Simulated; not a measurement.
# Monte Carlo simulation of the spins in MnAu₂

MnAu₂, tetragonal, space group I4/mmm (No. 139), a = 3.388 Å and c = 8.755 Å. Classical Heisenberg spins (640 of them), simulated by Monte Carlo with exchange couplings computed with PBEsol.

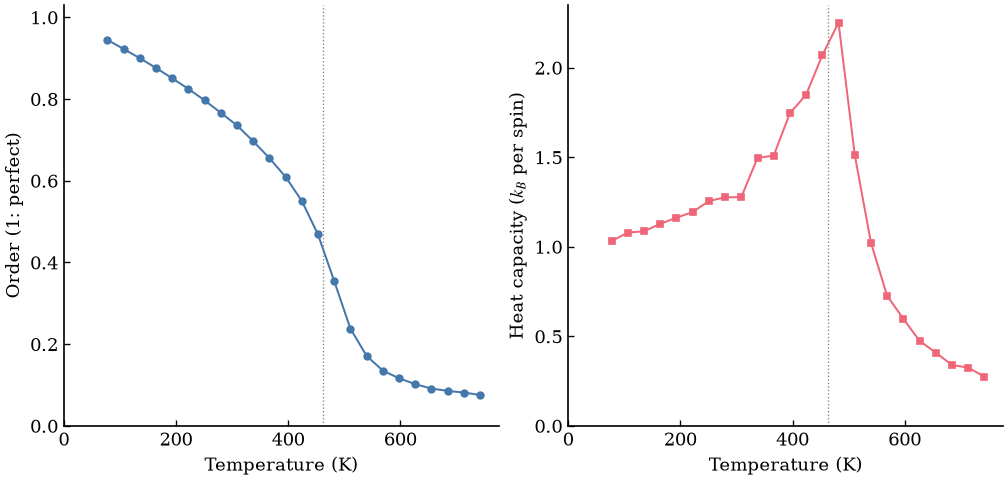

The heat capacity peaks near 462 K, where the ferromagnetic order breaks down; the grid of temperatures makes this uncertain by some 29 K. Mean-field theory with the same couplings puts the transition at 650 K, about 40 % higher, because it leaves out the fluctuations of neighbouring spins. Couplings and temperature belong to the order that was computed; the real material may order differently. Above the peak a little order remains because the simulated piece of crystal is finite, and the scatter of the points is statistical. Towards low temperature the heat capacity tends to one k_B per spin, not to zero: the spins are classical vectors.

The run (SCF, exchange couplings and bands, from a saved state, PBEsol, spin-polarised, MnAu2, 3 atoms, k-mesh 16×16×16, cutoff 420 eV) took 49 min on 4 threads of Arm Neoverse V1, shared host. The earlier runs whose files it reads are not counted.
